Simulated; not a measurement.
**SnSe: random packings**

Aim: for SnSe, see where random packings of this composition relax to.

Computed with an electronic-structure code (DFT PBE+D3(BJ), scalar-relativistic, plane waves, PAW, unless a step's input says otherwise).

3 further runs of the same task are left out: 1 that didn't finish, 2 set aside as unsound or not needed. Runs told in other sessions of the task aren't counted.

### Step 1. The system as given

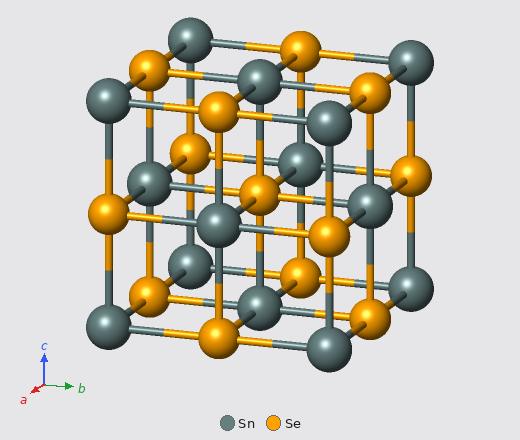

The starting structure, seen slightly off an axis (tin teal, selenium orange). Atoms on the faces are drawn again on the opposite ones. The cell drawn here is the conventional one.

Structure file:

```cif
data_structure
_symmetry_space_group_name_H-M 'Fm-3m'
_symmetry_Int_Tables_number 225
_cell_length_a 5.9775
_cell_length_b 5.9775
_cell_length_c 5.9775
_cell_angle_alpha 90.000
_cell_angle_beta 90.000
_cell_angle_gamma 90.000
_cell_volume 213.58
loop_
_atom_site_label
_atom_site_type_symbol
_atom_site_symmetry_multiplicity
_atom_site_Wyckoff_symbol
_atom_site_fract_x
_atom_site_fract_y
_atom_site_fract_z
_atom_site_occupancy
Sn1 Sn 4 a 0.00000 0.00000 0.00000 1
Se1 Se 4 b 0.50000 0.00000 0.00000 1
```

It is the result of an earlier relaxation at this level (volume 26.70 Å³/atom; gap on the mesh: 0.52 eV).

Reference energy of this cell: -11494.8665 eV (2 atoms, 10×10×10 mesh, zero smearing).

### Step 2. Cell: atoms packed at random at 1.00 times the crystal's volume

4 Sn, 4 Se were thrown into a skewed cell at random, at 1.00 times a reference volume of the solid, and pushed apart as soft spheres.

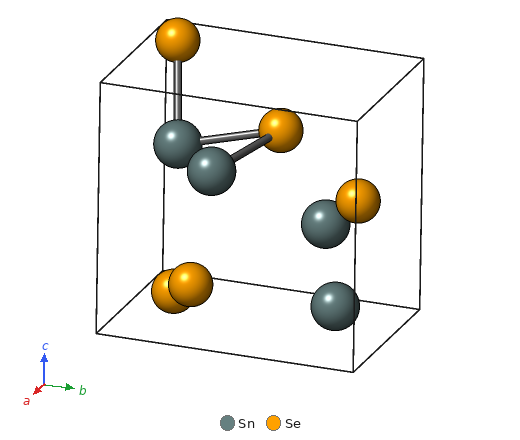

The cell before any run, seen slightly off an axis (tin teal, selenium orange). One cell is drawn; atoms on the faces stand again on the opposite ones.

### Step 3. Relaxation without symmetry, coarse mesh

Cell and atoms move without symmetry, on a coarse mesh with loose thresholds.

File input.yaml:

```yaml
crystal:
  lattice:
    - [5.70472, -0.100569, -0.17538]
    - [-0.100569, 6.234113, -0.253907]
    - [-0.17538, -0.253907, 6.023319]
  atoms:
    - { symbol: Sn, position: [0.9407636243, 0.4223519355, 0.6971772714] }
    - { symbol: Sn, position: [0.5915136665, 0.8224630353, 0.1333543488] }
    - { symbol: Sn, position: [0.0487203351, 0.6422097304, 0.2970671145] }
    - { symbol: Sn, position: [0.4470454262, 0.1649144108, 0.6422552909] }
    - { symbol: Se, position: [0.7503679105, 0.3002753429, 0.179125184] }
    - { symbol: Se, position: [0.80836403, 0.9596335963, 0.6285788014] }
    - { symbol: Se, position: [0.4477517851, 0.5635837449, 0.757965391] }
    - { symbol: Se, position: [0.2368890431, 0.104129778, 0.9934719805] }
  symmetry: { detect: false }
basis:
  ecutwfc: 420
kpoints:
  mp_grid: { grid: [2, 2, 2], shift: [0.5, 0.5, 0.5] }
hamiltonian:
  xc: pbe
  dispersion: d3bj
scf:
  occupations: { method: gaussian, width: 0.1 }
  lower_state_search: "off"
output:
  forces: true
  stress: true
  eigenvalues: true
relax:
  adjacent_minimum: "off"
  f_tol: 0.04
  max_steps: 70
  cell: { stress_tol: 0.3 }
```

Command:

```sh
$ dft run input.yaml --threads 2 --pin off --max-ram 5120MiB --backend cpu --events-out ev --progress --plain --runs-dir out
```

Log, cut to the lines that bear on the results:

```text
Warning: RAYON_NUM_THREADS=2 ignored (pool sized by the plan → 2); use --threads N
[...]
Pseudopotentials: kind: paw
Pseudopotential: Sn, paw, valence charge 14, recommended cutoff 420 eV (normal), Sn.paw
Pseudopotential: Se, paw, valence charge 16, recommended cutoff 420 eV (normal), Se.paw
Functional definition: PBE
[...]
Crystal: 8 atoms, lattice volume = 213.583 Å³
Basis set: ecut = 420 eV, 4167 PW (Γ), exchange–correlation on 80×90×90 points (8 copies of the dense FFT grid, shifted against one another)
Bands: 72, of which v1, the nominal top of the filled ones, is band 60 counted from 1 (59 counted from 0)
Symmetry: 1 space group operations
k-points: 4 of 8 (time reversal used)
[...]
SCF iter   1: F=—  HF=-45975.651609 eV  |F-HF|=—  |Δ(HF+E_count)|=         —  Δρ=4.61e-3  dr2=9.31e-2  ethr=1.77e-3  ⟨swp⟩=7.2  Hψ=1114  notcnv=0  defer=3
[...]
relax step   1: F+E_penalty+E_count = -45975.62864832 eV  Δ(F+E_penalty+E_count) = +0.000e0 eV  max|allowed force component| = 2.163e0 eV/Å  Δτ_max = 0.0000 Å  P = +2.754 GPa  Ω = 213.583 Å³  (10 SCF iters, dr2 threshold 1.00e-7 eV, accepted)
[...]
relax step   3: F+E_penalty+E_count = -45977.56844165 eV  Δ(F+E_penalty+E_count) = -8.023e-1 eV  max|allowed force component| = 8.922e-1 eV/Å  Δτ_max = 0.1950 Å  P = -1.444 GPa  Ω = 210.318 Å³  energy of the carried Pulay correction = +6.257e-4 eV  (6 SCF iters, dr2 threshold 8.00e-7 eV, accepted)
[...]
relax step   5: F+E_penalty+E_count = -45979.01336960 eV  Δ(F+E_penalty+E_count) = -6.585e-1 eV  max|allowed force component| = 6.409e-1 eV/Å  Δτ_max = 0.1955 Å  P = +0.290 GPa  Ω = 197.267 Å³  energy of the carried Pulay correction = +3.227e-3 eV  (7 SCF iters, dr2 threshold 8.00e-7 eV, accepted)
[...]
relax step   7: F+E_penalty+E_count = -45980.07223400 eV  Δ(F+E_penalty+E_count) = -5.403e-1 eV  max|allowed force component| = 7.526e-1 eV/Å  Δτ_max = 0.1948 Å  P = +0.630 GPa  Ω = 196.219 Å³  energy of the carried Pulay correction = +3.443e-3 eV  (6 SCF iters, dr2 threshold 8.00e-7 eV, accepted)
relax step   8: F+E_penalty+E_count = -45980.61864003 eV  Δ(F+E_penalty+E_count) = -5.464e-1 eV  max|allowed force component| = 5.983e-1 eV/Å  Δτ_max = 0.1950 Å  P = +0.377 GPa  Ω = 197.638 Å³  energy of the carried Pulay correction = +3.150e-3 eV  (6 SCF iters, dr2 threshold 8.00e-7 eV, accepted)
relax step   9: F+E_penalty+E_count = -45981.21889240 eV  Δ(F+E_penalty+E_count) = -6.003e-1 eV  max|allowed force component| = 5.130e-1 eV/Å  Δτ_max = 0.2000 Å  P = +0.408 GPa  Ω = 198.968 Å³  energy of the carried Pulay correction = +2.878e-3 eV  (6 SCF iters, dr2 threshold 8.00e-7 eV, accepted)
```

### Step 4. The output, continued: atoms packed at random at 1.00 times the crystal's volume

Output, continued:

```text
relax step  10: F+E_penalty+E_count = -45981.76148682 eV  Δ(F+E_penalty+E_count) = -5.426e-1 eV  max|allowed force component| = 3.972e-1 eV/Å  Δτ_max = 0.2000 Å  P = +0.417 GPa  Ω = 200.615 Å³  energy of the carried Pulay correction = +2.544e-3 eV  (6 SCF iters, dr2 threshold 8.00e-7 eV, accepted)
relax step  11: F+E_penalty+E_count = -45982.14787735 eV  Δ(F+E_penalty+E_count) = -3.864e-1 eV  max|allowed force component| = 2.388e-1 eV/Å  Δτ_max = 0.2000 Å  P = +0.066 GPa  Ω = 203.064 Å³  energy of the carried Pulay correction = +2.051e-3 eV  (6 SCF iters, dr2 threshold 8.00e-7 eV, accepted)
relax step  12: F+E_penalty+E_count = -45982.28151919 eV  Δ(F+E_penalty+E_count) = -1.336e-1 eV  max|allowed force component| = 1.742e-2 eV/Å  Δτ_max = 0.1715 Å  P = +0.043 GPa  Ω = 203.610 Å³  energy of the carried Pulay correction = +1.942e-3 eV  (6 SCF iters, dr2 threshold 8.00e-7 eV, accepted)
Basis set: ecut = 420 eV, 3913 PW (Γ), exchange–correlation on 80×80×80 points (8 copies of the dense FFT grid, shifted against one another)
Initial wavefunctions: pseudopotential atomic-orbital guess (no wavefunctions were taken with the density)
iter 1 solved again at ethr=1.98e-7 eV; its pass at ethr=3.10e-3 eV (dr2=2.37e-4 eV) is discarded
SCF iter   1: F=—  HF=-45982.276735 eV  |F-HF|=—  |Δ(HF+E_count)|=         —  Δρ=4.19e-4  dr2=9.56e-6  ethr=1.98e-7  ⟨swp⟩=3.0  Hψ=1687  notcnv=0
preconditioner: auto → Resta (q_TF=auto, 2.498 Å⁻¹)  ε∞=2.9  [insulator: Δε(μ)=3.222 eV  Ē_g=17.040 eV  σ=0.100 eV  W_gap=1.00  n_scr=56 (ndim 8)  ℏωp=23.3 eV  f_vac=0.007  D(μ)=0.00/eV (n_scr^D=0)  ε∞_Penn≈2.9]
SCF iter   2: F=—  HF=-45982.279628 eV  |F-HF|=—  |Δ(HF+E_count)|=   2.89e-3  Δρ=2.12e-4  dr2=2.46e-6  ethr=7.97e-9  ⟨swp⟩=2.0  Hψ=516  notcnv=0
SCF iter   3: F=—  HF=-45982.280601 eV  |F-HF|=—  |Δ(HF+E_count)|=   9.73e-4  Δρ=3.24e-5  dr2=1.27e-7  ethr=2.05e-9  ⟨swp⟩=2.0  Hψ=368  notcnv=0
SCF iter   4: F=—  HF=-45982.280624 eV  |F-HF|=—  |Δ(HF+E_count)|=   2.25e-5  Δρ=1.82e-6  dr2=5.61e-9  ethr=1.06e-10  ⟨swp⟩=2.0  Hψ=528  notcnv=0
SCF iter   5: F=-45982.280624 eV  HF=-45982.280624 eV  |F-HF|=2.09e-9  |Δ(HF+E_count)|=   7.00e-9  Δρ=6.25e-7  dr2=8.62e-10  ethr=2.40e-12  ⟨swp⟩=4.5  Hψ=890  notcnv=0
SCF 13 converged in 5 iterations: F = -45982.280624 eV  dr2 = 8.62e-10
relax step  13: F+E_penalty+E_count = -45982.28062358 eV  Δ(F+E_penalty+E_count) = +8.956e-4 eV  max|allowed force component| = 1.750e-2 eV/Å  Δτ_max = 0.0000 Å  P = +0.034 GPa  Ω = 203.610 Å³  stress off target by 1.06e-1 GPa  SCF on the basis re-selected at this cell (its energy is not comparable with the rows above)  (5 SCF iters)
basis re-selected at this cell: Δ(F+E_penalty+E_count) = +8.956e-4 eV, ΔP = -0.009 GPa vs the last step (what re-selecting the basis moved, of the pressure what is left beyond the Pulay correction that the steps carried, after the strain that the cell walked since its last selection, with what the two solves' SCF thresholds leave and, on support functions, any second-order correction that the steps lacked; it is no measure of the basis error at this ecutwfc). The dense FFT grid was sized anew with the basis: this SCF ran on 40×40×40 points, the steps before it on 40×45×45, so part of this shift can come from that change (see relax.cell in the input reference). This SCF's stress stands 1.06e-1 GPa from its target on what of the cell is left free (relax.cell.stress_tol is 3.00e-1 GPa) and its largest allowed force component is 1.75e-2 eV/Å (relax.f_tol is 4.00e-2 eV/Å): within both
SCF converged after 5 iterations
Free energy (F): -45982.280624 eV
Harris-Foulkes:  -45982.280624 eV  (|F-HF|=2.09e-9)
Internal energy: -45982.280624 eV  (E = F + TS)
E sigma→0 (E₀):  -45982.280624 eV
Fermi energy:    10.763651 eV
--- Per-component energies (eV) ---
  E_band       = -1808.996006
  E_kinetic    = 1215.424387
  E_local      = -12829.504085  (includes V_loc(G=0)·N_el)
  E_nonlocal   = -2512.482432
  E_hartree    = 6813.808116
  E_xc         = -1952.473640
  E_vxc        = -782.583980  (∫ρ·V_xc dr)
  E_paw        = -24179.170323  (= ΣΔE_a)
  E_vpaw       = -527.465226  (= ΣTr[D̂ρ^β])
  E_aug_tail   = -0.002414  (compensation charges beyond the density's cutoff)
  E_ewald      = -12534.845240
  E_disp       = -3.034994  (pairwise vdW)
  E_smearing   = -0.000000  (= −TS)
  E_closure    = 0.000000  (closes the sum)
  Σ components = -45982.280624   (vs F -45982.280624, Δ=0.00e0)
--- Forces (eV/Å), atoms counted from 1 ---
  atom   1  Sn    -0.00965693     0.01178958    -0.00764218
  atom   2  Sn     0.00865977     0.01750150     0.00298564
  atom   3  Sn     0.01097137    -0.01619113    -0.00522588
  atom   4  Sn    -0.00625593    -0.01385347     0.00881204
  atom   5  Se     0.00678342     0.01658390    -0.00415911
  atom   6  Se    -0.00863699     0.00827020     0.00273169
  atom   7  Se    -0.00923147    -0.00804950    -0.00458530
  atom   8  Se     0.00736587    -0.01605130     0.00708318
  max |Σ_I F_I| component: 9.04e-7 eV/Å
--- Stress (GPa, compression-positive) ---
        0.039948       0.009800       0.018307
        0.009800       0.046391       0.068348
        0.018307       0.068348       0.014406
  P = ⅓ Tr σ = 0.0336 GPa (0.336 kbar)
--- Band table (eV) ---
  k-point 0: bands = ["-37.9328", "-37.9328", "-37.9327", "-37.9327", "-37.9325", "-37.9325", "-37.9325", "-37.9324", "-37.9317", "-37.9317", "-37.9316", "-37.9316", "-37.9309", "-37.9308", "-37.9308", "-37.9308", "-37.9305", "-37.9304", "-37.9304", "-37.9304", "-11.4765", "-11.4764", "-11.4763", "-11.4565", "-11.4562", "-11.4509", "-11.4509", "-11.4508", "-11.4483", "-11.4482", "-11.4481", "-11.4472", "-11.4404", "-11.4403", "-11.4335", "-11.4334", "-11.4333", "-11.4293", "-11.4292", "-11.4291", "-3.8756", "-3.1147", "-3.1110", "-3.1087", "2.4787", "2.4942", "2.5030", "3.2275", "5.7125", "5.7150", "5.7187", "6.7538", "6.7708", "6.7742", "7.7132", "7.7304", "7.8406", "7.8462", "7.8564", "9.1473", "12.3732", "12.5879", "12.5948", "12.8967", "12.9149", "12.9498", "13.5095", "13.5221", "13.5255", "14.6195", "14.6268", "14.6356"]
  k-point 1: bands = ["-37.9328", "-37.9328", "-37.9328", "-37.9328", "-37.9325", "-37.9325", "-37.9325", "-37.9325", "-37.9317", "-37.9317", "-37.9316", "-37.9316", "-37.9309", "-37.9309", "-37.9308", "-37.9307", "-37.9304", "-37.9304", "-37.9304", "-37.9303", "-11.4767", "-11.4766", "-11.4765", "-11.4567", "-11.4564", "-11.4507", "-11.4507", "-11.4506", "-11.4485", "-11.4484", "-11.4484", "-11.4470", "-11.4404", "-11.4402", "-11.4332", "-11.4331", "-11.4330", "-11.4294", "-11.4292", "-11.4292", "-3.8793", "-3.1125", "-3.1099", "-3.1065", "2.4832", "2.4943", "2.5084", "3.2061", "5.6988", "5.7024", "5.7052", "6.7697", "6.7791", "6.7963", "7.7310", "7.7512", "7.8364", "7.8446", "7.8531", "9.1517", "12.3940", "12.6095", "12.6160", "12.8776", "12.9064", "12.9281", "13.5013", "13.5082", "13.5217", "14.6031", "14.6084", "14.6175"]
  k-point 2: bands = ["-37.9328", "-37.9328", "-37.9328", "-37.9328", "-37.9325", "-37.9325", "-37.9325", "-37.9325", "-37.9317", "-37.9317", "-37.9316", "-37.9316", "-37.9309", "-37.9309", "-37.9308", "-37.9307", "-37.9304", "-37.9304", "-37.9304", "-37.9303", "-11.4767", "-11.4766", "-11.4765", "-11.4568", "-11.4563", "-11.4508", "-11.4507", "-11.4507", "-11.4485", "-11.4484", "-11.4483", "-11.4470", "-11.4404", "-11.4402", "-11.4332", "-11.4331", "-11.4330", "-11.4294", "-11.4292", "-11.4291", "-3.8789", "-3.1129", "-3.1102", "-3.1063", "2.4821", "2.4940", "2.5088", "3.2082", "5.7000", "5.7039", "5.7063", "6.7668", "6.7770", "6.7967", "7.7279", "7.7507", "7.8355", "7.8454", "7.8540", "9.1512", "12.3917", "12.6064", "12.6151", "12.8775", "12.9088", "12.9306", "13.5006", "13.5093", "13.5240", "14.6047", "14.6101", "14.6195"]
  k-point 3: bands = ["-37.9328", "-37.9328", "-37.9327", "-37.9327", "-37.9325", "-37.9325", "-37.9325", "-37.9325", "-37.9317", "-37.9317", "-37.9317", "-37.9316", "-37.9308", "-37.9308", "-37.9308", "-37.9308", "-37.9304", "-37.9304", "-37.9304", "-37.9304", "-11.4766", "-11.4765", "-11.4764", "-11.4566", "-11.4562", "-11.4509", "-11.4508", "-11.4508", "-11.4484", "-11.4483", "-11.4482", "-11.4471", "-11.4405", "-11.4402", "-11.4334", "-11.4333", "-11.4332", "-11.4293", "-11.4293", "-11.4291", "-3.8768", "-3.1146", "-3.1107", "-3.1074", "2.4777", "2.4941", "2.5073", "3.2205", "5.7081", "5.7105", "5.7146", "6.7523", "6.7795", "6.7821", "7.7151", "7.7409", "7.8370", "7.8464", "7.8569", "9.1486", "12.3797", "12.5934", "12.6036", "12.8879", "12.9091", "12.9478", "13.5017", "13.5223", "13.5252", "14.6134", "14.6212", "14.6301"]
--- Relaxed structure (12 steps of the walk, 12 accepted, 1 SCFs on fresh bases) ---
  F+E_penalty+E_count = -45982.28062358 eV   max|allowed force component| = 1.750e-2 eV/Å   (the final SCF, on the basis selected at the relaxed cell)
  cell:  # Å, volume = 203.6101 Å³
    - [5.882813099906844, -0.0017697742098564664, -0.0035161589955597095]
    - [-0.002208136541991564, 5.8825993002895896, -0.01388473060484166]
    - [-0.0038434264825854547, -0.013371884860512245, 5.883661055143905]
  atoms:
    - { symbol: Sn, position: [0.7851734713679526, 0.4957984939559683, 0.6670583670265535] }
    - { symbol: Sn, position: [0.7827522268096222, 0.995307151441334, 0.16565262968712363] }
    - { symbol: Sn, position: [0.28269285975046415, 0.4994399600240466, 0.16674282376833677] }
    - { symbol: Sn, position: [0.2849581967267462, -0.0007383242455540416, 0.6650817085805257] }
    - { symbol: Se, position: [0.7829701891016397, 0.49562162758113787, 0.166850347211791] }
    - { symbol: Se, position: [0.7848967810434078, 0.9960798386142864, 0.6657075863051307] }
    - { symbol: Se, position: [0.28501893953707214, 0.4988935072471379, 0.666638398905943] }
    - { symbol: Se, position: [0.28295315646309493, -0.0008406805183571809, 1.165263521014594] }
```

Wall time 1.9 min (2 threads of Intel Xeon at 2.50GHz (Skylake/Cascade Lake), shared host); peak memory 0.53 GiB.

The steps of the relaxation:

```csv
step,energy from step 1 (eV/cell),largest force component (eV/Å),pressure (GPa),volume (Å³)
1,0.0000,2.1627,2.75,213.58
2,-1.1375,1.1689,-0.73,215.21
3,-1.9398,0.8922,-1.44,210.32
4,-2.7262,0.7286,-0.87,203.10
5,-3.3847,0.6409,0.29,197.27
6,-3.9032,0.8612,1.00,195.07
7,-4.4436,0.7526,0.63,196.22
8,-4.9900,0.5983,0.38,197.64
9,-5.5902,0.5130,0.41,198.97
10,-6.1328,0.3972,0.42,200.62
11,-6.5192,0.2388,0.07,203.06
12,-6.6529,0.0174,0.04,203.61
13,-6.6520,0.0175,0.03,203.61
```

Step 1 is the start. Step 13 repeats the geometry before on a plane-wave basis chosen anew for that cell, so the energy can jump there without any move; the table keeps such jumps.

| input's cell | before | after | change |
| --- | --- | --- | --- |
| a (Å) | 5.708 | 5.883 | +3.1 % |
| b (Å) | 6.240 | 5.883 | -5.7 % |
| c (Å) | 6.031 | 5.884 | -2.4 % |
| α (°) | 94.72 | 90.27 | -4.45° |
| β (°) | 93.38 | 90.07 | -3.31° |
| γ (°) | 91.86 | 90.04 | -1.82° |
| volume (Å³/atom) | 26.70 | 25.45 | -4.7 % |

The atom that moved most is Sn3, by 1.78 Å, apart from the change of the cell.

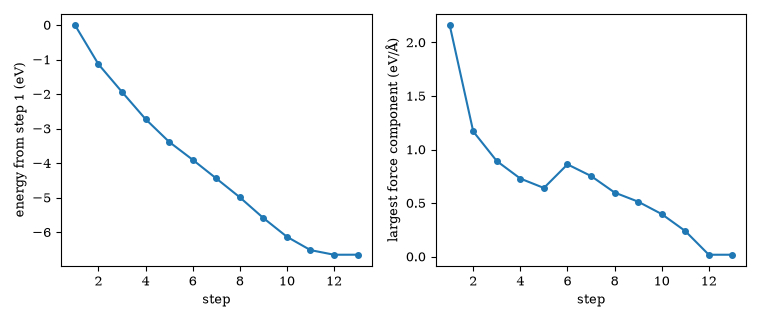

How energy and force went from step to step.

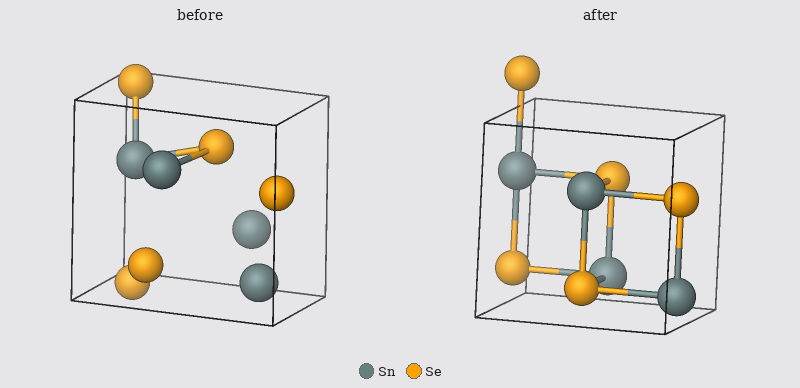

Before and after, at one scale, seen slightly off an axis. One cell is drawn; atoms on the faces stand again on the opposite ones.

(Continued in part 2 of 2.)
